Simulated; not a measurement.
# Single-point calculation, with input and output: CH2CuO2 (charge +1)

System: CH2CuO2, charge +1.
Method: RKS wB97M-V/def2-TZVPPD.

The geometry is a complex of two molecules. The geometry comes from this level: PBE0-D4/def2-TZVP.

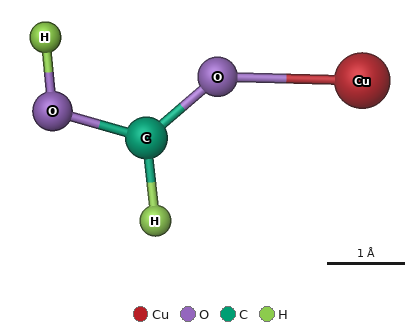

The structure as given in the input (ball-and-stick view, seen on its broad side). Sticks mark near contacts. Bond lengths as drawn: Cu–O 1.90 Å, C–H 1.09 Å, C–O 1.23 to 1.29 Å and H–O 0.97 Å.

### Input file
```yaml
crystal:
  periodic: [false, false, false]
  atoms:
    - {symbol: Cu, position_ang: [0.285996, 0.108291, -2.626059]}
    - {symbol: O, position_ang: [-0.305880, 0.091668, 1.421563]}
    - {symbol: C, position_ang: [0.196368, -0.237722, 0.282962]}
    - {symbol: O, position_ang: [-0.152339, 0.268380, -0.780408]}
    - {symbol: H, position_ang: [-0.986278, 0.782357, 1.330575]}
    - {symbol: H, position_ang: [0.962133, -1.013074, 0.371368]}
basis:
  gaussian: {orbitals: "def2-TZVPPD.json"}
total_charge: 1
hamiltonian: {xc: {name: wB97M-V}}
```

### The program's output
```
Functional definition: wB97M-V
  name "wB97M-V"
  cite "Mardirossian & Head-Gordon, J. Chem. Phys. 144, 214110 (2016) doi:10.1063/1.4952647"
  cite "Becke, J. Chem. Phys. 107, 8554 (1997) doi:10.1063/1.475007"
  cite "Vydrov & Van Voorhis, J. Chem. Phys. 133, 244103 (2010) doi:10.1063/1.3521275"
  # Of w^i u^j: cxij and so on, Table III.
  parameter omega = 0.3/bohr
  parameter cx = 0.15
  parameter cx01 = 1.007
  parameter cx10 = 0.259
  parameter css00 = 0.443
  parameter css04 = -1.437
  parameter css10 = -4.535
  parameter css20 = -3.390
  parameter css43 = 4.278
  parameter cos00 = 1.000
  parameter cos10 = 1.358
  parameter cos20 = 2.924
  parameter cos21 = -8.812
  parameter cos60 = -1.390
  parameter cos61 = 9.142
  parameter b = 6.0
  parameter c = 0.01
  gx(w, u) = 1 - cx + cx01*u + cx10*w
  gss(w, u) = css00 + css04*u^4 + css10*w + css20*w^2 + css43*w^4*u^3
  gos(w, u) = cos00 + cos10*w + (cos20 + cos21*u)*w^2 + (cos60 + cos61*u)*w^6
  exchange = spin_sum(e_x_unif_sr(omega)*gx(b97_w, b97_u_x)) + cx*exact_x_sr(omega) + exact_x_lr(omega)
  correlation = spin_sum(e_c_pw_mod_same_spin*gss(b97_w, b97_u_same))
      + integral(e_c_pw_mod_opposite_spin*gos(b97_w_opposite, b97_u_opposite)) + vv10(b, c)
1213 factors; their error is unknown
278 factors; integrals over basis functions are off by at most 3.7e-5 eV
mean field evaluation 1: about -49777.7549 eV, gradient 1.4e2 eV
mean field evaluation 2: about -49492.4555 eV, gradient 5.6e2 eV
mean field evaluation 4: about -49795.2508 eV, gradient 3.2e1 eV
mean field evaluation 8: about -49796.2821 eV, gradient 3.0e-1 eV
mean field evaluation 16: about -49796.3480 eV, gradient 1.7e-3 eV
mean field -49796.34800034 eV, -1829.9820358357 hartree, gradient 8.0e-5 eV, S^2 0.000000; 0 other end points of the search recorded, 0 dependent functions left out
reference -49796.34806152 eV, -1829.9820380840 hartree; 26, 26 occupied and 192, 192 virtual orbitals, 1213 factors
Total energy: -49796.34806152 eV, -1829.9820380840 hartree
```

### Summary

- outcome: converged
- total energy: −49796.3481 eV
- SCF solution under orbital rotations: stable
- hardware: 4 CPU threads, shared host
- wall time: 6.5 s (CPU time 23 s)
- peak memory: 0.55 GiB
